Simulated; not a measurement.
# How the atoms sit in PtGe₂

PtGe₂ (space group Pnnm, No. 58); a = 5.769 Å, b = 6.222 Å and c = 2.914 Å. The picture shows the structure after relaxing cell and atoms with PBEsol.

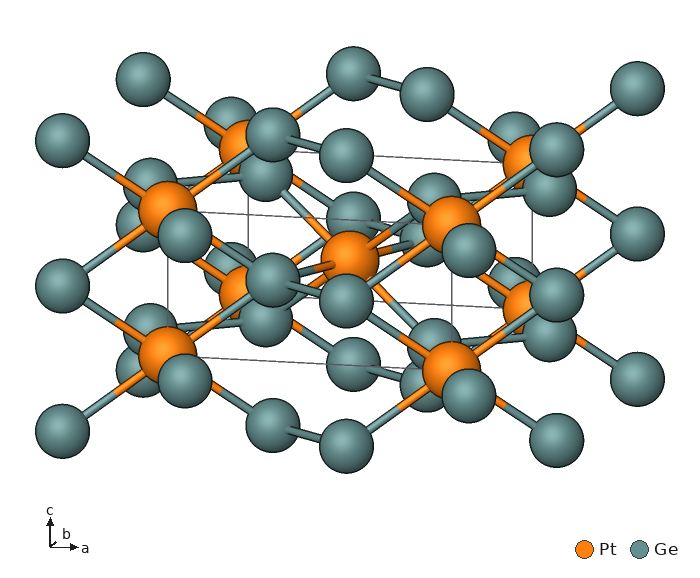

The frame is the conventional cell. Atoms beyond the cell are drawn where they complete the neighbours of those inside.

Around each Pt lie six Ge, 2.50–2.54 Å away. Each Ge is bound to one Ge and three Pt. The bonds link all atoms into one three-dimensional net.

With 2 formula units in a cell of 104.6 Å³ the density is 10.81 g/cm³. The structure is taken as given: this run doesn't tell whether it is the form that the compound takes at room conditions.

Measured cost: 47 s on 4 threads of Arm Neoverse V2, shared host (cell relaxation, PBEsol, Ge2Pt, 6 atoms, k-mesh 7×6×13, cutoff 420 eV).
